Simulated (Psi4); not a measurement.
# SVWN5/def2-SVP run of C3H3NO (oxazole)

Aim: the energy change on altering one bond length of C3H3NO (oxazole) at SVWN5/def2-SVP, from 2 runs. 

Program for the calculation: Psi4 1.11.

3 further runs of the same task are left out: 1 that didn't finish, 2 set aside as unsound or not needed.

**The experiment to reproduce.**

NIST CCCBDB quotes, for the gas: dipole moment 1.5 D.

The results are compared with them further down.

## Step 1: The system as given

C3H3NO has 8 atoms, charge 0, and is taken as a singlet. As SMILES, `c1cocn1`. The shape is that of a PBE0-D4/def2-TZVP optimisation.

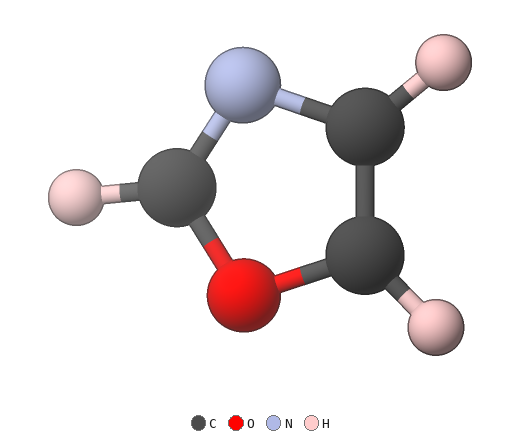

Viewed from a chosen angle; carbon dark grey, oxygen red, nitrogen light blue, hydrogen pink.

## Step 2: The energy at SVWN5/def2-SVP

File calc.inp:

```
memory 1600 mb

molecule {
  0 1
  C     -0.061900     0.929600     0.395600
  C      1.003400     0.196300     0.014100
  O      0.543600    -0.991000    -0.459600
  C     -0.792200    -0.904500    -0.335200
  N     -1.214100     0.202900     0.162800
  H     -0.086300     1.920900     0.818200
  H      2.069100     0.345200     0.007300
  H     -1.369200    -1.756600    -0.659100
  symmetry c1
  no_reorient
  no_com
}

set {
  basis def2-SVP
  puream true
  e_convergence 1e-09
  d_convergence 1e-08
  scf_type pk
  dft_radial_points 99
  dft_spherical_points 590
}

energy_value, wavefunction = energy("scf", dft_functional={"name": "SVWN5", "x_functionals": {"LDA_X": {}}, "c_functionals": {"LDA_C_VWN": {}}}, return_wfn=True)
print_variables()
```

The run is started by

```console
$ psi4 -n 1 calc.inp calc.out
```

calc.out:

```text
[...]
  Running in c1 symmetry.
[...]
  Nuclear repulsion =  164.211462562789649
[...]
  Multiplicity = 1
[...]
  Nalpha       = 18
  Nbeta        = 18
[...]
    Number of basis functions: 85
[...]
   @RKS iter   1:  -243.56411430379484    2.69468e-01   8.79219e-03 ADIIS/DIIS
[...]
   @RKS iter  13:  -243.87353595844965   -7.38964e-13   1.16068e-09 DIIS
[...]
    Orbital Energies [Eh]
    ---------------------
    Doubly Occupied:
       1A    -18.695057     2A    -13.863758     3A     -9.866657
       4A     -9.845793     5A     -9.815775     6A     -1.047223
       7A     -0.837265     8A     -0.697368     9A     -0.578279
      10A     -0.540572    11A     -0.498010    12A     -0.441761
      13A     -0.417529    14A     -0.386901    15A     -0.356251
      16A     -0.300420    17A     -0.245796    18A     -0.236993
[...]
  @RKS Final Energy:  -243.87353595844965
   => Energetics <=
    Nuclear Repulsion Energy =            164.2114625627896487
    One-Electron Energy =                -657.7896769306587430
    Two-Electron Energy =                 280.4974301623881843
    DFT Exchange-Correlation Energy =     -30.7927517529687194
    Empirical Dispersion Energy =           0.0000000000000000
    VV10 Nonlocal Energy =                  0.0000000000000000
    Total Energy =                       -243.8735359584496507
[...]
 Multipole Moments:
 ------------------------------------------------------------------------------------
     Multipole            Electronic (a.u.)      Nuclear  (a.u.)        Total (a.u.)
 ------------------------------------------------------------------------------------
 L = 1.  Multiply by 2.5417464519 to convert [e a0] to [Debye]
 Dipole X            :          5.5871579           -4.9898218            0.5973361
 Dipole Y            :          8.7394517           -8.8246431           -0.0851914
 Dipole Z            :          3.5599844           -3.6354551           -0.0754707
 Magnitude           :                                                    0.6080821
[...]
```

Run time: 8.1 s. Hardware: 1 thread of Intel Xeon 6975P-C (Granite Rapids), shared host; peak memory 0.57 GiB.

## Step 3: The distorted shape, same level

File c3h3no.in:

```
memory 1600 MB

molecule system {
  0 1
  C     -0.042380     0.136573     0.057526
  C      1.022920    -0.596727    -0.323974
  O      0.563120    -1.784027    -0.797674
  C     -0.772680    -1.697527    -0.673274
  N     -1.194580    -0.590127    -0.175274
  H     -0.086300     1.920900     0.818200
  H      2.088620    -0.447827    -0.330774
  H     -1.349680    -2.549627    -0.997174
  units angstrom
  symmetry c1
}

set globals {
  basis                def2-SVP
  puream               true
  e_convergence        1e-09
  d_convergence        1e-08
  scf_type             pk
  dft_radial_points    99
  dft_spherical_points 590
}

e, wfn = energy('scf', dft_functional={"name": "SVWN5", "x_functionals": {"LDA_X": {}}, "c_functionals": {"LDA_C_VWN": {}}}, return_wfn=True)
oeprop(wfn, 'WIBERG_LOWDIN_INDICES', 'MAYER_INDICES', 'DIPOLE', title='SCF')
```

The run is started by

```console
$ psi4 -n 1 c3h3no.in c3h3no.out
```

c3h3no.out:

```text
[...]
  Running in c1 symmetry.
[...]
  Nuclear repulsion =  161.529978066420568
[...]
  Multiplicity = 1
[...]
  Nalpha       = 18
  Nbeta        = 18
[...]
    Number of basis functions: 85
[...]
   @RKS iter   1:  -243.29445026195597    3.64104e-01   9.76684e-03 DIIS/ADIIS
[...]
   @RKS iter  14:  -243.74766177350040   -5.11591e-13   1.53896e-09 DIIS
[...]
    Orbital Energies [Eh]
    ---------------------
    Doubly Occupied:
       1A    -18.702684     2A    -13.879411     3A     -9.878271
       4A     -9.857443     5A     -9.854218     6A     -1.055777
       7A     -0.847623     8A     -0.701816     9A     -0.574097
      10A     -0.547462    11A     -0.487995    12A     -0.449094
      13A     -0.418254    14A     -0.371094    15A     -0.308528
      16A     -0.300810    17A     -0.251910    18A     -0.242024
[...]
  @RKS Final Energy:  -243.74766177350040
   => Energetics <=
    Nuclear Repulsion Energy =            161.5299780664205684
    One-Electron Energy =                -652.1836323971817819
    Two-Electron Energy =                 277.5191873946048418
    DFT Exchange-Correlation Energy =     -30.6131948373439897
    Empirical Dispersion Energy =           0.0000000000000000
    VV10 Nonlocal Energy =                  0.0000000000000000
    Total Energy =                       -243.7476617735003970
[...]
 Multipole Moments:
 ------------------------------------------------------------------------------------
     Multipole            Electronic (a.u.)      Nuclear  (a.u.)        Total (a.u.)
 ------------------------------------------------------------------------------------
 L = 1.  Multiply by 2.5417464519 to convert [e a0] to [Debye]
 Dipole X            :         -0.2836437            0.8042903            0.5206466
 Dipole Y            :         -1.8462594            1.5843377           -0.2619217
 Dipole Z            :         -0.7653287            0.6198548           -0.1454739
 Magnitude           :                                                    0.6006984
[...]
```

Run time: 8.4 s. Hardware: 1 thread of Intel Xeon 6975P-C (Granite Rapids), shared host; peak memory 0.57 GiB.

## Step 4: Outcome

At SVWN5/def2-SVP:

```
                                                         quantity          value
                                        first shape: total energy  -243.87354 Eh
                                       first shape: dipole moment         1.55 D
                                         first shape: HOMO energy       -6.45 eV
                                         first shape: LUMO energy       -1.21 eV
                                       first shape: HOMO–LUMO gap        5.24 eV
                                    distorted shape: total energy  -243.74766 Eh
                                   distorted shape: dipole moment         1.53 D
                                     distorted shape: HOMO energy       -6.59 eV
                                     distorted shape: LUMO energy       -3.15 eV
                                   distorted shape: HOMO–LUMO gap        3.43 eV
energy change with the C1–H6 bond stretched from 1.078 to 1.940 Å       3.425 eV
```

What this shows: One bond (distorted shape) is far stretched, which a spin-restricted single reference describes badly; a broken-symmetry solution may lie lower. With the C1–H6 bond stretched from 1.078 to 1.940 Å the energy rises by 3.43 eV (330 kJ/mol). The first shape isn't relaxed at this level, so the change isn't measured from a minimum. A restricted reference can't describe the breaking bond well at this length. Experiment gives 1.50 D for the dipole moment (NIST CCCBDB), so the computed value is 0.05 D (3 %) too high.
